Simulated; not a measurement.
# Si₂SbH₆ radical: single points with varied inputs

How do the results and run time of Si₂SbH₆ radical respond when the settings are drawn wide?

Computed with an electronic-structure code, Gaussian basis. Level: the settings change from run to run.

### Step 1. The geometry

The structure was relaxed beforehand with PBE0-D4 in a triple-zeta def2 set. Sb takes a core potential in def2 sets; no spin-orbit term is included.

SMILES `[SiH3][Sb][SiH3]`, 9 atoms, charge 0, spin multiplicity 2.

Atoms are counted from 1 here; the program's logs count them from 0.

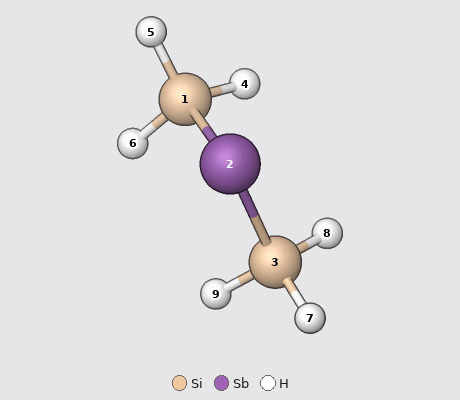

The structure; silicon light orange, antimony purple, hydrogen white; atoms are numbered from 1 in the order of the file.

Coordinates:

```xyz
9
H6SbSi2
Si   -0.77932    1.20811   -1.04885
Sb    1.67036    0.52498   -0.71515
Si    0.87341   -1.19469    1.01302
H    -1.58335    0.04424   -1.51151
H    -0.87433    2.28840   -2.06604
H    -1.35790    1.70385    0.22969
H     2.03465   -1.94514    1.55989
H    -0.06799   -2.16191    0.38584
H     0.17298   -0.51405    2.13610
```

### Step 2. SVWN5/def2-TZVPD

Set apart from the defaults: high accuracy.

in.yaml reads:

```yaml
crystal:
  periodic: [false, false, false]
  atoms:
    - {symbol: Si, position_ang: [-0.779323, 1.208108, -1.048850]}
    - {symbol: Sb, position_ang: [1.670360, 0.524983, -0.715147]}
    - {symbol: Si, position_ang: [0.873407, -1.194687, 1.013023]}
    - {symbol: H, position_ang: [-1.583351, 0.044243, -1.511506]}
    - {symbol: H, position_ang: [-0.874333, 2.288397, -2.066038]}
    - {symbol: H, position_ang: [-1.357899, 1.703855, 0.229686]}
    - {symbol: H, position_ang: [2.034649, -1.945140, 1.559886]}
    - {symbol: H, position_ang: [-0.067991, -2.161908, 0.385845]}
    - {symbol: H, position_ang: [0.172981, -0.514051, 2.136099]}
basis:
  gaussian: {orbitals: def2-TZVPD}
magnetization: {spin_polarized: true, initial_magnetization: 1}
hamiltonian: {xc: {name: SVWN5}}
accuracy: high
output: {forces: true}
```

Started as:

```console
> dft run in.yaml --threads 4 --pin off --events-out ev --progress --plain --max-ram 10444MiB
```

The program printed (excerpt; [...] marks lines left out):

```text
Functional definition: SVWN5
  name "SVWN5"
  cite "Dirac, Proc. Camb. Phil. Soc. 26, 376 (1930) doi:10.1017/S0305004100016108"
  cite "Slater, Phys. Rev. 81, 385 (1951) doi:10.1103/PhysRev.81.385"
  cite "Vosko, Wilk & Nusair, Can. J. Phys. 58, 1200 (1980) doi:10.1139/p80-159"
[...]
3542 factors; integrals over basis functions are off by at most 4.0e-9 eV
[...]
mean field -22316.65132500 eV, -820.1218094242 hartree, gradient 4.0e-8 eV, S^2 0.751715; 0 other end points of the search recorded, 0 dependent functions left out
[...]
reference -22316.65132976 eV, -820.1218095990 hartree; 29, 28 occupied and 167, 168 virtual orbitals, 3542 factors
Total energy: -22316.65132976 eV, -820.1218095990 hartree
Atom 0 at    -0.779323     1.208108    -1.048850 Å, force     0.349263    -0.105181     0.054612 eV/Å
Atom 1 at     1.670360     0.524983    -0.715147 Å, force    -0.207113    -0.066272     0.088789 eV/Å
Atom 2 at     0.873407    -1.194687     1.013023 Å, force     0.105000     0.249757    -0.250265 eV/Å
Atom 3 at    -1.583351     0.044243    -1.511506 Å, force    -0.092117    -0.137280    -0.043344 eV/Å
Atom 4 at    -0.874333     2.288397    -2.066038 Å, force    -0.006683     0.112601    -0.105983 eV/Å
Atom 5 at    -1.357899     1.703855     0.229686 Å, force    -0.067082     0.046938     0.149908 eV/Å
Atom 6 at     2.034649    -1.945140     1.559886 Å, force     0.122868    -0.076164     0.055321 eV/Å
Atom 7 at    -0.067991    -2.161908     0.385845 Å, force    -0.115496    -0.103643    -0.071663 eV/Å
Atom 8 at     0.172981    -0.514051     2.136099 Å, force    -0.088642     0.079243     0.122625 eV/Å
Dipole moment:     0.025561     0.008217    -0.010912 e Å
```

Wall time 12 s (4 threads of Arm Neoverse V1, shared host); peak memory 1 GiB.

Largest force 0.369 eV/Å, dipole 0.14 D, ⟨S²⟩ 0.752.

### Step 3. CAM-B3LYP/def2-mTZVP

Options: density fitting with def2-universal-jkfit, finite nuclei.

Changes to in.yaml since step 2:

```diff
@@ -13,6 +13,4 @@
 basis:
-  gaussian: {orbitals: def2-TZVPD}
+  gaussian: {orbitals: def2-mTZVP, fitting: {mean_field: def2-universal-jkfit}, nuclear_model: gaussian}
 magnetization: {spin_polarized: true, initial_magnetization: 1}
-hamiltonian: {xc: {name: SVWN5}}
-accuracy: high
-output: {forces: true}
+hamiltonian: {xc: {name: CAM-B3LYP}}
```

Launched as before.

The program printed (excerpt; [...] marks lines left out):

```text
Functional definition: CAM-B3LYP
  name "CAM-B3LYP"
  cite "Yanai, Tew & Handy, Chem. Phys. Lett. 393, 51 (2004) doi:10.1016/j.cplett.2004.06.011"
  cite "Iikura, Tsuneda, Yanai & Hirao, J. Chem. Phys. 115, 3540 (2001) doi:10.1063/1.1383587"
  cite "Becke, Phys. Rev. A 38, 3098 (1988) doi:10.1103/PhysRevA.38.3098"
  cite "Lee, Yang & Parr, Phys. Rev. B 37, 785 (1988) doi:10.1103/PhysRevB.37.785"
  cite "Vosko, Wilk & Nusair, Can. J. Phys. 58, 1200 (1980) doi:10.1139/p80-159"
[...]
  # Exact exchange under (alpha + beta erf(omega r))/r, Becke's under what is left of 1/r.
[...]
582 factors; integrals over basis functions are off by at most 6.9e-1 eV
582 factors; integrals over basis functions are off by at most 5.5e-7 eV
[...]
mean field -22390.15504613 eV, -822.8230213532 hartree, gradient 6.0e-5 eV, S^2 0.753480; 0 other end points of the search recorded, 0 dependent functions left out
reference -22390.15518093 eV, -822.8230263071 hartree; 29, 28 occupied and 69, 70 virtual orbitals, 582 factors
Total energy: -22390.15518093 eV, -822.8230263071 hartree
```

Wall time 1.8 s (4 threads of Arm Neoverse V1, shared host); peak memory 0.33 GiB.

⟨S²⟩ 0.753.

### Step 4. wB97X-V/def2-SVPD

Options: charge +1, multiplicity 1, atoms shaken by 0.15 Å.

in.yaml reads:

```yaml
crystal:
  periodic: [false, false, false]
  atoms:
    - {symbol: Si, position_ang: [-0.917514, 1.190673, -0.896253]}
    - {symbol: Sb, position_ang: [1.780025, 0.585998, -0.686206]}
    - {symbol: Si, position_ang: [0.832712, -1.258154, 1.112433]}
    - {symbol: H, position_ang: [-1.456192, -0.272111, -1.406267]}
    - {symbol: H, position_ang: [-0.729252, 2.448726, -2.048881]}
    - {symbol: H, position_ang: [-1.069237, 1.520500, 0.149512]}
    - {symbol: H, position_ang: [2.224500, -1.796947, 1.260406]}
    - {symbol: H, position_ang: [-0.227754, -2.182255, 0.522516]}
    - {symbol: H, position_ang: [0.333568, -0.464666, 2.067106]}
basis:
  gaussian: {orbitals: def2-SVPD}
total_charge: 1
hamiltonian: {xc: {name: wB97X-V}}
output: {forces: true}
```

Same command.

The program printed (excerpt; [...] marks lines left out):

```text
Functional definition: wB97X-V
  name "wB97X-V"
  cite "Mardirossian & Head-Gordon, Phys. Chem. Chem. Phys. 16, 9904 (2014) doi:10.1039/C3CP54374A"
  cite "Becke, J. Chem. Phys. 107, 8554 (1997) doi:10.1063/1.475007"
  cite "Vydrov & Van Voorhis, J. Chem. Phys. 133, 244103 (2010) doi:10.1063/1.3521275"
[...]
      + integral(e_c_pw_opposite_spin*poly(b97_u_opposite, cos0, cos1)) + vv10(b, c)
1349 factors; integrals over basis functions are off by at most 1.1e-3 eV
539 factors; integrals over basis functions are off by at most 8.2e-6 eV
[...]
mean field -22370.48624891 eV, -822.1002063874 hartree, gradient 3.6e-5 eV, S^2 0.000000; 0 other end points of the search recorded, 0 dependent functions left out
[...]
reference -22370.48624651 eV, -822.1002062990 hartree; 28, 28 occupied and 100, 100 virtual orbitals, 1349 factors
Total energy: -22370.48624651 eV, -822.1002062990 hartree
Atom 0 at    -0.917514     1.190673    -0.896253 Å, force     3.943771    -4.729302   -18.571871 eV/Å
Atom 1 at     1.780025     0.585998    -0.686206 Å, force    -1.590553    -0.365697     0.335065 eV/Å
Atom 2 at     0.832712    -1.258154     1.112433 Å, force     2.060687    -2.099707    -3.657393 eV/Å
Atom 3 at    -1.456192    -0.272111    -1.406267 Å, force     0.461095     2.065176     0.660083 eV/Å
Atom 4 at    -0.729252     2.448726    -2.048881 Å, force    -0.814356    -2.077298     1.801716 eV/Å
Atom 5 at    -1.069237     1.520500     0.149512 Å, force    -2.842923     4.923269    15.906022 eV/Å
Atom 6 at     2.224500    -1.796947     1.260406 Å, force    -0.578525    -0.370552     0.531707 eV/Å
Atom 7 at    -0.227754    -2.182255     0.522516 Å, force     0.627560     0.457526     0.116945 eV/Å
Atom 8 at     0.333568    -0.464666     2.067106 Å, force    -1.266756     2.196584     2.877726 eV/Å
Dipole moment:    -0.347719    -0.075049     0.166741 e Å
```

Wall time 8 s (4 threads of Arm Neoverse V1, shared host); peak memory 0.45 GiB.

Largest force 19.566 eV/Å.

### Step 5. revPBE/def2-mTZVP

in.yaml reads:

```yaml
crystal:
  periodic: [false, false, false]
  atoms:
    - {symbol: Si, position_ang: [-0.779323, 1.208108, -1.048850]}
    - {symbol: Sb, position_ang: [1.670360, 0.524983, -0.715147]}
    - {symbol: Si, position_ang: [0.873407, -1.194687, 1.013023]}
    - {symbol: H, position_ang: [-1.583351, 0.044243, -1.511506]}
    - {symbol: H, position_ang: [-0.874333, 2.288397, -2.066038]}
    - {symbol: H, position_ang: [-1.357899, 1.703855, 0.229686]}
    - {symbol: H, position_ang: [2.034649, -1.945140, 1.559886]}
    - {symbol: H, position_ang: [-0.067991, -2.161908, 0.385845]}
    - {symbol: H, position_ang: [0.172981, -0.514051, 2.136099]}
basis:
  gaussian: {orbitals: def2-mTZVP}
magnetization: {spin_polarized: true, initial_magnetization: 1}
hamiltonian: {xc: {name: revPBE}}
output: {forces: true}
```

Same command.

The program printed (excerpt; [...] marks lines left out):

```text
Functional definition: revPBE
  name "revPBE"
  cite "Zhang & Yang, Phys. Rev. Lett. 80, 890 (1998) doi:10.1103/PhysRevLett.80.890"
  cite "Perdew, Burke & Ernzerhof, Phys. Rev. Lett. 77, 3865 (1996) doi:10.1103/PhysRevLett.77.3865"
[...]
1064 factors; their error is unknown
[...]
mean field -22388.41362813 eV, -822.7590254218 hartree, gradient 2.7e-5 eV, S^2 0.753481; 0 other end points of the search recorded, 0 dependent functions left out
[...]
reference -22388.41368658 eV, -822.7590275700 hartree; 29, 28 occupied and 69, 70 virtual orbitals, 1064 factors
Total energy: -22388.41368658 eV, -822.7590275700 hartree
Atom 0 at    -0.779323     1.208108    -1.048850 Å, force    -0.027838     0.033298    -0.028119 eV/Å
Atom 1 at     1.670360     0.524983    -0.715147 Å, force     0.453712     0.144606    -0.195163 eV/Å
Atom 2 at     0.873407    -1.194687     1.013023 Å, force     0.019806    -0.036252     0.031102 eV/Å
Atom 3 at    -1.583351     0.044243    -1.511506 Å, force    -0.169183    -0.162432    -0.081603 eV/Å
Atom 4 at    -0.874333     2.288397    -2.066038 Å, force    -0.042329     0.177267    -0.163016 eV/Å
Atom 5 at    -1.357899     1.703855     0.229686 Å, force    -0.134225     0.092910     0.187309 eV/Å
Atom 6 at     2.034649    -1.945140     1.559886 Å, force     0.173201    -0.136687     0.105411 eV/Å
Atom 7 at    -0.067991    -2.161908     0.385845 Å, force    -0.154904    -0.183667    -0.062650 eV/Å
Atom 8 at     0.172981    -0.514051     2.136099 Å, force    -0.118240     0.070957     0.206729 eV/Å
Dipole moment:     0.051402     0.016430    -0.022052 e Å
```

Wall time 1.6 s (4 threads of Arm Neoverse V1, shared host).

Largest force 0.515 eV/Å, dipole 0.28 D, ⟨S²⟩ 0.753.

### Step 6. wB97/def2-TZVPP

Options: atoms shaken by 0.15 Å.

in.yaml reads:

```yaml
crystal:
  periodic: [false, false, false]
  atoms:
    - {symbol: Si, position_ang: [-0.696345, 1.128448, -1.080846]}
    - {symbol: Sb, position_ang: [1.828863, 0.722565, -0.543177]}
    - {symbol: Si, position_ang: [1.013930, -1.136668, 0.967618]}
    - {symbol: H, position_ang: [-1.642800, -0.097550, -1.527645]}
    - {symbol: H, position_ang: [-0.901030, 2.389159, -1.791455]}
    - {symbol: H, position_ang: [-1.515510, 1.590479, 0.063844]}
    - {symbol: H, position_ang: [1.777472, -2.200517, 1.700060]}
    - {symbol: H, position_ang: [-0.098301, -2.118337, 0.303784]}
    - {symbol: H, position_ang: [0.368451, -0.659380, 2.255918]}
basis:
  gaussian: {orbitals: def2-TZVPP}
magnetization: {spin_polarized: true, initial_magnetization: 1}
hamiltonian: {xc: {name: wB97}}
```

The command is unchanged.

The program printed (excerpt; [...] marks lines left out):

```text
Functional definition: wB97
  name "wB97"
  cite "Chai & Head-Gordon, J. Chem. Phys. 128, 084106 (2008) doi:10.1063/1.2834918"
  cite "Becke, J. Chem. Phys. 107, 8554 (1997) doi:10.1063/1.475007"
[...]
  # The coefficients of nought are those of the uniform gas.
[...]
      + integral(e_c_pw_opposite_spin*poly(b97_u_opposite, 1, cos1, cos2, cos3, cos4))
1313 factors; their error is unknown
461 factors; integrals over basis functions are off by at most 3.1e-5 eV
[...]
mean field -22390.48848685 eV, -822.8352750736 hartree, gradient 5.5e-5 eV, S^2 0.752721; 0 other end points of the search recorded, 0 dependent functions left out
reference -22390.48847511 eV, -822.8352746422 hartree; 29, 28 occupied and 189, 190 virtual orbitals, 1313 factors
Total energy: -22390.48847511 eV, -822.8352746422 hartree
```

It took 11 s on 4 threads of Arm Neoverse V1, shared host; peak memory 0.6 GiB.

⟨S²⟩ 0.753.

(Part 1 of 2 ends here.)
